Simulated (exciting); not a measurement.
# Core excitons at the Mg K edge of Mg3ZnO4

Aim: the Mg K absorption edge of Mg3ZnO4 with the electron–hole interaction treated explicitly, and what each term of the kernel does.

Calculated with exciting sodium; X-ray absorption, core-level Bethe-Salpeter equation, exchange and statically screened direct term, Tamm-Dancoff, all-electron LAPW+lo LDA.

**1. Starting point**

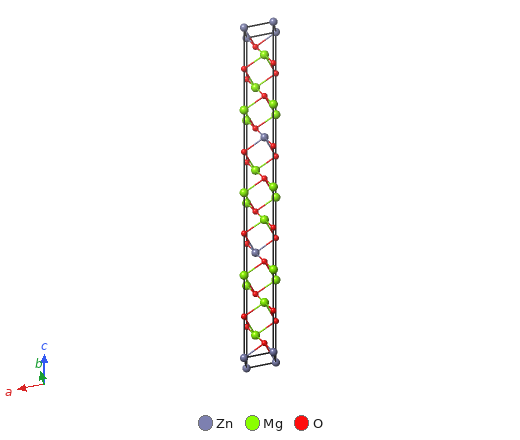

The cell as given, from a free direction (zinc blue, magnesium green, oxygen red). This picture shows the conventional cell, with its axes. Bonds to atoms that aren't drawn are left out. Some periodic images of atoms are drawn too.

As a file:

```cif
data_structure
_symmetry_space_group_name_H-M 'R-3m:H'
_symmetry_Int_Tables_number 166
_cell_length_a 3.0256
_cell_length_b 3.0256
_cell_length_c 29.5685
_cell_angle_alpha 90.000
_cell_angle_beta 90.000
_cell_angle_gamma 120.000
_cell_volume 234.41
loop_
_atom_site_label
_atom_site_type_symbol
_atom_site_symmetry_multiplicity
_atom_site_Wyckoff_symbol
_atom_site_fract_x
_atom_site_fract_y
_atom_site_fract_z
_atom_site_occupancy
Zn1 Zn 3 a 0.00000 0.00000 0.00000 1
Mg1 Mg 6 c 0.33333 0.66667 0.91644 1
Mg2 Mg 3 b 0.66667 0.33333 0.83333 1
O1 O 6 c 0.33333 0.66667 0.79174 1
O2 O 6 c 0.66667 0.33333 0.70985 1
```

Differences between curves are given as r.m.s. difference over r.m.s. height.

**2. Ground state**

The species files are the program's own, with muffin-tin radii set in the input.

File input.xml:

```
<input>
  <title>Mg3ZnO4</title>
  <structure speciespath="." autormt="false" epslat="1.0e-5">
    <crystal>
      <basevect>2.8587722764 1.6505129434 18.6254326339</basevect>
      <basevect>-2.8587722764 1.6505129434 18.6254326339</basevect>
      <basevect>0.0000000000 -3.3010258868 18.6254326339</basevect>
    </crystal>
    <species speciesfile="Zn.xml" rmt="2.300">
      <atom coord="0.0000000000 0.0000000000 0.0000000000"/>
    </species>
    <species speciesfile="Mg.xml" rmt="2.240">
      <atom coord="0.2497780000 0.2497780000 0.2497780000"/>
      <atom coord="0.5000000000 0.5000000000 0.5000000000"/>
      <atom coord="0.7502220000 0.7502220000 0.7502220000"/>
    </species>
    <species speciesfile="O.xml" rmt="1.638">
      <atom coord="0.1250710000 0.1250710000 0.1250710000"/>
      <atom coord="0.3765170000 0.3765170000 0.3765170000"/>
      <atom coord="0.6234830000 0.6234830000 0.6234830000"/>
      <atom coord="0.8749290000 0.8749290000 0.8749290000"/>
    </species>
  </structure>
  <groundstate do="fromscratch" xctype="LDA_PW" ngridk="3 3 3" rgkmax="6.5" gmaxvr="14" nempty="8" swidth="0.001" maxscl="100" epsengy="1e-5"/>
</input>
```

Command:

```sh
$ OMP_NUM_THREADS=1 mpirun -n 4 exciting
```

Numbers of over 12 decimals in the logs are rounded to 6 here.

Output:

```text
EXCITING SODIUM started
********************************************************************************
* Ground-state run starting from atomic densities                              *
********************************************************************************
+ Starting initialization                                                      +
[... lattice and species ...]
 Spin treatment                             :    spin-unpolarised
 Number of Bravais lattice symmetries       :      12
[...]
+ Self-consistent loop stopped                                                 +
 STATE.OUT is written
********************************************************************************
* Groundstate module stopped                                                   *
********************************************************************************
 Total time spent (seconds)                 :       143.80
- CAUTION! Warnings have been written in file WARNING.OUT !                    -
| EXCITING SODIUM stopped                                                      =
[key lines of the parts left out:]
Total energy                               :     -2691.68626495
Fermi energy                               :         0.19589996
```

It took 2.4 min on 4 MPI ranks of Intel Xeon at 2.70GHz, shared host.

The warnings file holds hints only, no warning.

The mesh shows a gap of 3.06 eV. Core levels (Dirac, from the valence top):

```csv
atom,level,energy (eV)
Zn,2s1/2,-1149.5
Zn,2p1/2,-1012.8
Zn,2p3/2,-989.0
Zn,3s1/2,-122.4
Mg,1s1/2,-1245.9
O,1s1/2,-499.6
```

**3. A richer basis for the empty states**

Each species file gets more local orbitals, built from u and its energy derivative at 0.15 Ha and u at 0.9 Ha.

input.xml is that of step 2.

File SPECIES.xml, added lines:

```
<lo l="L">  <!-- L = 0, 1, 2 -->
  <wf matchingOrder="0" trialEnergy="0.1500" searchE="false"/>
  <wf matchingOrder="1" trialEnergy="0.1500" searchE="false"/>
  <wf matchingOrder="0" trialEnergy="0.9000" searchE="false"/>
</lo>
```

Command:

```sh
$ OMP_NUM_THREADS=1 mpirun -n 4 exciting
```

Output:

```text
EXCITING SODIUM started
********************************************************************************
* Ground-state run starting from atomic densities                              *
********************************************************************************
+ Starting initialization                                                      +
[... lattice and species ...]
 Spin treatment                             :    spin-unpolarised
 Number of Bravais lattice symmetries       :      12
[...]
+ Self-consistent loop stopped                                                 +
 STATE.OUT is written
********************************************************************************
* Groundstate module stopped                                                   *
********************************************************************************
 Total time spent (seconds)                 :       107.64
- CAUTION! Warnings have been written in file WARNING.OUT !                    -
| EXCITING SODIUM stopped                                                      =
[key lines of the parts left out:]
Total energy                               :     -2691.68941910
Fermi energy                               :         0.19656815
```

Run time: 1.8 min. Hardware: 4 MPI ranks.

Against the first ground state the total energy moves by -11 meV an atom and the gap by -0.01 eV.

**4. Screening, kernels and BSE for Mg atom 3**

The absorber has 6 O at 2.14 Å (octahedral, site symmetry -3m).

input.xml: that of step 3 with these lines changed.

```diff
@@ -23,3 +23,20 @@
   </structure>
-  <groundstate do="fromscratch" xctype="LDA_PW" ngridk="3 3 3" rgkmax="6.5" gmaxvr="14" nempty="8" swidth="0.001" maxscl="100" epsengy="1e-5"/>
+  <groundstate do="skip" xctype="LDA_PW" ngridk="3 3 3" rgkmax="6.5" gmaxvr="14" nempty="8" swidth="0.001" maxscl="100" epsengy="1e-5"/>
+  <xs xstype="BSE" ngridk="3 3 3" ngridq="3 3 3" vkloff="0.097 0.273 0.493" rgkmax="6.5" nempty="32" gqmax="3" lmaxapwwf="5" lmaxemat="2" broad="0.01654" tevout="true">
+    <energywindow intv="45.457 47.074" points="440"/>
+    <screening screentype="full" nempty="55"/>
+    <BSE xas="true" xasspecies="2" xasatom="2" xasedge="K" bsetype="singlet" nstlxas="1 28"/>
+    <qpointset>
+      <qpoint>0 0 0</qpoint>
+    </qpointset>
+    <plan>
+      <doonly task="xsgeneigvec"/>
+      <doonly task="writepmatxs"/>
+      <doonly task="scrgeneigvec"/>
+      <doonly task="scrwritepmat"/>
+      <doonly task="screen"/>
+      <doonly task="scrcoulint"/>
+      <doonly task="exccoulint"/>
+    </plan>
+  </xs>
 </input>
```

File input.xml for the last start (plan only):

```
  <plan>
    <doonly task="bse"/>
  </plan>
```

Command:

```sh
$ OMP_NUM_THREADS=1 mpirun -n 4 exciting
$ OMP_NUM_THREADS=4 exciting
```

Output:

```text
| EXCITING SODIUM started for task xsgeneigvec ( 301)                          =
One-shot GS runs for BSE calculations
One-shot GS runs for k+qmt/2 grids
Info(xsgeneigvec): Generating eigenvectors for Q-point      1
Info(xsgeneigvec): Generation of eigenvectors finished
| EXCITING SODIUM started for task writepmatxs ( 320)                          =
Info(writepmatxs): Momentum matrix elements finished
| EXCITING SODIUM started for task scrgeneigvec ( 401)                         =
One-shot GS runs for BSE calculations
One-shot GS runs for k+qmt/2 grids
[...]
Info(setup_bse_block): Setting up RR part of hamiltonian
Info(setup_bse_block): Singlet spin state
Info(bse): Diagonalizing RR Hamiltonian (TDA)
Info(bse): Invoking Lapack routine ZHEEVR
      1512 eigen solutions found in the interval:
         i1=       1 i2=    1512
Info(bse): Writing excition energies and oscillator strengths to text file.
Info(makespectrum_dist): Making spectrum using formula for coupling with time reversed AR basis.
Info(makespectrum_dist): Using formalism for vanishing momentum transfer.
Info(writederived): Writing quantities derived from the macroscopic dielectric function.
Info(bselauncher): Spectrum finished for iqmt=  1
Info(bselauncher): All done for BSE type singlet
```

It took 24 min on 4 MPI ranks.

Wall time by task: xsgeneigvec 21 s, writepmatxs 15 s, scrgeneigvec 20 s, scrwritepmat 12 s, screen 9.5 min, scrcoulint 8 min, exccoulint 5.3 min, bse 5.7 s.

The Mg K spectrum of Mg atom 3 (energy from the Kohn–Sham onset, core level to the lowest empty state found on the meshes used, 1248.94 eV; the ground-state mesh sets it, and the shifted mesh has its lowest transition 0.75 eV above it; Im ε scaled to the maximum of the singlet run; cut below the end of the band set):

```csv
E (eV),isotropic,ε ⊥ c,ε ∥ c
-2.0,0.03,0.03,0.03
-1.0,0.05,0.05,0.05
0.0,0.10,0.09,0.11
1.0,0.28,0.30,0.25
2.0,1.03,0.96,1.16
3.0,0.74,0.76,0.72
4.0,0.61,0.64,0.55
5.0,0.51,0.51,0.50
6.0,0.71,0.67,0.80
7.0,0.94,0.99,0.84
8.0,0.75,0.81,0.63
9.0,0.98,1.05,0.84
10.0,0.97,0.92,1.06
11.0,0.46,0.38,0.60
12.0,0.22,0.21,0.25
13.0,0.24,0.23,0.26
14.0,0.16,0.17,0.14
15.0,0.15,0.17,0.12
16.0,0.19,0.20,0.15
```

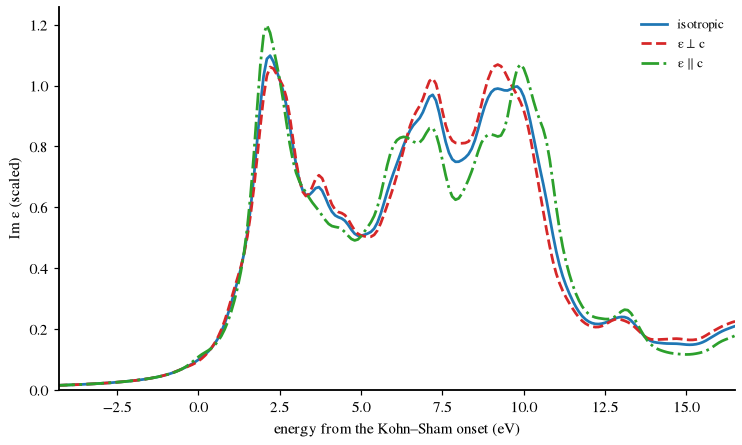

The Mg K edge of Mg atom 3.

Maxima (height): 2.2 eV (1.10), 3.7 eV (0.67), 7.2 eV (0.97), 9.8 eV (1.00) and 13.0 eV (0.24).

The Hamiltonian has 1512 rows. The lowest groups of eigenvalues and the brightest ones, on the scale above (the program counts from the shifted mesh's onset, 0.75 eV higher). Core spinors bring spin-forbidden partners, so dark means forbidden by spin or by symmetry, and the shifted mesh splits states that symmetry would keep together:

```csv
energy (eV),states within 10 meV,relative strength
-0.458,2,0.014
0.080,2,0.027
0.476,2,0.011
1.081,2,0.12
1.155,2,0.025
1.193,2,0.090
2.016,2,1.00
2.035,2,0.62
2.209,2,0.58
2.564,2,0.41
2.731,2,0.63
3.675,2,0.38
7.373,2,0.36
```

**5. Screening, kernels and BSE for Mg atom 2**

The absorber has 6 O at 2.12 Å (octahedral, site symmetry 3m). The screening of the first site is kept.

input.xml: that of step 4 with these lines changed.

```diff
@@ -27,3 +27,3 @@
     <screening screentype="full" nempty="55"/>
-    <BSE xas="true" xasspecies="2" xasatom="2" xasedge="K" bsetype="singlet" nstlxas="1 28"/>
+    <BSE xas="true" xasspecies="2" xasatom="1" xasedge="K" bsetype="singlet" nstlxas="1 28"/>
     <qpointset>
@@ -32,7 +32,3 @@
     <plan>
-      <doonly task="xsgeneigvec"/>
       <doonly task="writepmatxs"/>
-      <doonly task="scrgeneigvec"/>
-      <doonly task="scrwritepmat"/>
-      <doonly task="screen"/>
       <doonly task="scrcoulint"/>
```

File input.xml for the last start (plan only):

```
  <plan>
    <doonly task="bse"/>
  </plan>
```

Output:

```text
| EXCITING SODIUM started for task writepmatxs ( 320)                          =
Info(writepmatxs): Momentum matrix elements finished
| EXCITING SODIUM started for task scrcoulint ( 440)                           =
Info(scrcoulintlauncher): Setting up screened Coulomb interaction matrix W.
Info(scrcoulintlauncher): Using momentum transfer vectors from list :   1 to  1
Info(scrcoulintlauncher): Calculating screened Coulomb interaction matrix W
Info(scrcoulintlauncher): Momentum transfer list index: iqmt=  1
[...]
Info(setup_bse_block): Setting up RR part of hamiltonian
Info(setup_bse_block): Singlet spin state
Info(bse): Diagonalizing RR Hamiltonian (TDA)
Info(bse): Invoking Lapack routine ZHEEVR
      1512 eigen solutions found in the interval:
         i1=       1 i2=    1512
Info(bse): Writing excition energies and oscillator strengths to text file.
Info(makespectrum_dist): Making spectrum using formula for coupling with time reversed AR basis.
Info(makespectrum_dist): Using formalism for vanishing momentum transfer.
Info(writederived): Writing quantities derived from the macroscopic dielectric function.
Info(bselauncher): Spectrum finished for iqmt=  1
Info(bselauncher): All done for BSE type singlet
```

Run time: 15 min. Hardware: 4 MPI ranks.

Wall time by task: writepmatxs 15 s, scrcoulint 9.1 min, exccoulint 5.3 min, bse 5.5 s.

The Mg K spectrum of Mg atom 2 (energy from the Kohn–Sham onset, core level to the lowest empty state found on the meshes used, 1248.95 eV; the ground-state mesh sets it, and the shifted mesh has its lowest transition 0.75 eV above it; Im ε scaled to the maximum of the singlet run; cut below the end of the band set):

```csv
E (eV),isotropic,ε ⊥ c,ε ∥ c
-3.0,0.02,0.02,0.02
-2.0,0.03,0.03,0.03
-1.0,0.06,0.06,0.06
0.0,0.13,0.14,0.12
1.0,0.33,0.32,0.34
2.0,0.66,0.63,0.72
3.0,0.65,0.67,0.62
4.0,0.65,0.64,0.68
5.0,0.66,0.64,0.69
6.0,0.86,0.88,0.82
7.0,0.87,0.86,0.90
8.0,0.86,0.85,0.87
9.0,0.97,0.96,1.00
10.0,0.75,0.73,0.78
11.0,0.51,0.56,0.39
12.0,0.27,0.30,0.22
13.0,0.23,0.24,0.20
14.0,0.19,0.20,0.18
15.0,0.18,0.19,0.16
16.0,0.22,0.25,0.15
```

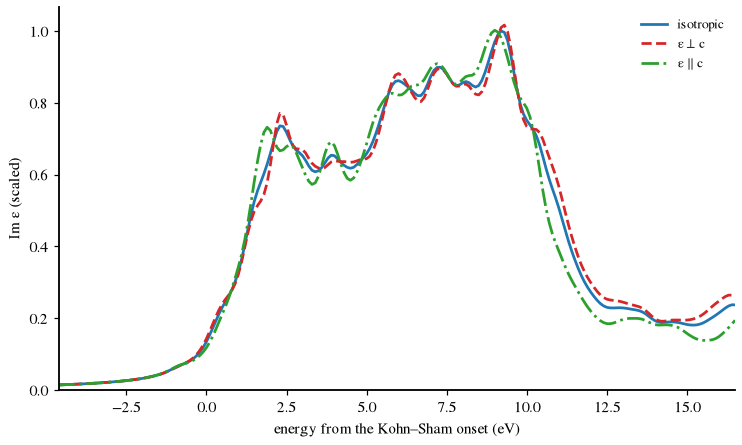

The Mg K edge of Mg atom 2.

Maxima (height): 2.3 eV (0.74), 3.9 eV (0.65), 6.0 eV (0.86), 7.3 eV (0.90) and 9.2 eV (1.00).

The Hamiltonian has 1512 rows. The lowest groups of eigenvalues and the brightest ones, on the scale above (the program counts from the shifted mesh's onset, 0.75 eV higher). Core spinors bring spin-forbidden partners, so dark means forbidden by spin or by symmetry, and the shifted mesh splits states that symmetry would keep together:

```csv
energy (eV),states within 10 meV,relative strength
-0.868,2,0.072
0.261,2,0.18
0.451,2,0.13
0.560,2,0.29
0.904,2,0.22
1.089,2,0.054
1.343,2,0.67
1.927,2,0.67
2.230,2,1.00
2.307,2,0.81
3.014,2,0.64
8.932,2,0.62
9.387,2,0.56
```

**6. Independent particles**

input.xml: that of step 5 with these lines changed.

```diff
@@ -27,3 +27,3 @@
     <screening screentype="full" nempty="55"/>
-    <BSE xas="true" xasspecies="2" xasatom="1" xasedge="K" bsetype="singlet" nstlxas="1 28"/>
+    <BSE xas="true" xasspecies="2" xasatom="1" xasedge="K" bsetype="IP" nstlxas="1 28"/>
     <qpointset>
@@ -32,5 +32,3 @@
     <plan>
-      <doonly task="writepmatxs"/>
-      <doonly task="scrcoulint"/>
-      <doonly task="exccoulint"/>
+      <doonly task="bse"/>
     </plan>
```

Command:

```sh
$ OMP_NUM_THREADS=4 exciting
```

Output:

```text
| EXCITING SODIUM started for task bse ( 445)                                  =
Info(bselauncher): Init time:    2.076780
Info(bselauncher): Setting up and diagonalizing BSE Hamiltonian.
Info(bselauncher): Using momentum transfer vectors from list :   1 to  1
Info(bselauncher): Distributing qmt-points over   1 processes.
Info(bselauncher): BSE type: IP
Info(bselauncher): Momentum transfer list index: iqmt=  1
Info(bselauncher): Momentum transfer: vqmtl=   0.000   0.000   0.000
Info(bse): Inspecting occupations...
Info(setranges_modxs): Number of non-reduced k-points:       27
[...]
highest unoccupied state:  64
  Opening gap with a scissor of:      0.000/H      0.000/eV
Info(select_transitions): Number of participating transitions:    1512
Info(bse): Selecting transitions...
Info(bse):bsegap (eV):  1249.708492
Info(bse): IP requested, nothing much to do
Info(bse): Writing excition energies and oscillator strengths to text file.
Info(makespectrum_dist): Making spectrum using formula for coupling with time reversed AR basis.
Info(makespectrum_dist): Using formalism for vanishing momentum transfer.
Info(writederived): Writing quantities derived from the macroscopic dielectric function.
Info(bselauncher): Spectrum finished for iqmt=  1
Info(bselauncher): All done for BSE type IP
```

The job ended after 4.5 s (4 threads).

Maxima (height): 5.9 eV (0.24), 9.6 eV (0.48) and 13.1 eV (1.42). The spectrum differs from the singlet run by 95 % r.m.s. Moving the earlier curve by +5.7 eV leaves 35 %. The highest maximum lies at 13.1 eV (1.42), against 9.2 eV (1.00).

**7. Exchange alone**

input.xml: that of step 6 with these lines changed.

```diff
@@ -27,3 +27,3 @@
     <screening screentype="full" nempty="55"/>
-    <BSE xas="true" xasspecies="2" xasatom="1" xasedge="K" bsetype="IP" nstlxas="1 28"/>
+    <BSE xas="true" xasspecies="2" xasatom="1" xasedge="K" bsetype="RPA" nstlxas="1 28"/>
     <qpointset>
```

Command:

```sh
$ OMP_NUM_THREADS=4 exciting
```

Output:

```text
| EXCITING SODIUM started for task bse ( 445)                                  =
Info(bselauncher): Init time:    2.181000
Info(bselauncher): Setting up and diagonalizing BSE Hamiltonian.
Info(bselauncher): Using momentum transfer vectors from list :   1 to  1
Info(bselauncher): Distributing qmt-points over   1 processes.
Info(bselauncher): BSE type: RPA
Info(bselauncher): Momentum transfer list index: iqmt=  1
Info(bselauncher): Momentum transfer: vqmtl=   0.000   0.000   0.000
Info(bse): Inspecting occupations...
Info(setranges_modxs): Number of non-reduced k-points:       27
[...]
Info(setup_bse_block): Setting up RR part of hamiltonian
Info(setup_bse_block): Using RPA approximation
Info(bse): Diagonalizing RR Hamiltonian (TDA)
Info(bse): Invoking Lapack routine ZHEEVR
      1512 eigen solutions found in the interval:
         i1=       1 i2=    1512
Info(bse): Writing excition energies and oscillator strengths to text file.
Info(makespectrum_dist): Making spectrum using formula for coupling with time reversed AR basis.
Info(makespectrum_dist): Using formalism for vanishing momentum transfer.
Info(writederived): Writing quantities derived from the macroscopic dielectric function.
Info(bselauncher): Spectrum finished for iqmt=  1
Info(bselauncher): All done for BSE type RPA
```

Run time: 9 s. Hardware: 4 threads.

Maxima (height): 5.9 eV (0.24), 9.6 eV (0.48) and 13.1 eV (1.42). The spectrum is that of the independent-particle run within 1 %.

(Part 1 of 2 ends here.)

[Banner, clock and machine lines of the logs are left out without a mark of their own.]

[Logs are printed without paths, hosts, clocks, repeated set-up lines and the standing remarks that a program may print on its own settings, such as how far it seeks lower states.]

[Hosts, paths, dates, database ids (printed as entryN), source tags and the programs' standing remarks are cut or masked in the printed files.]
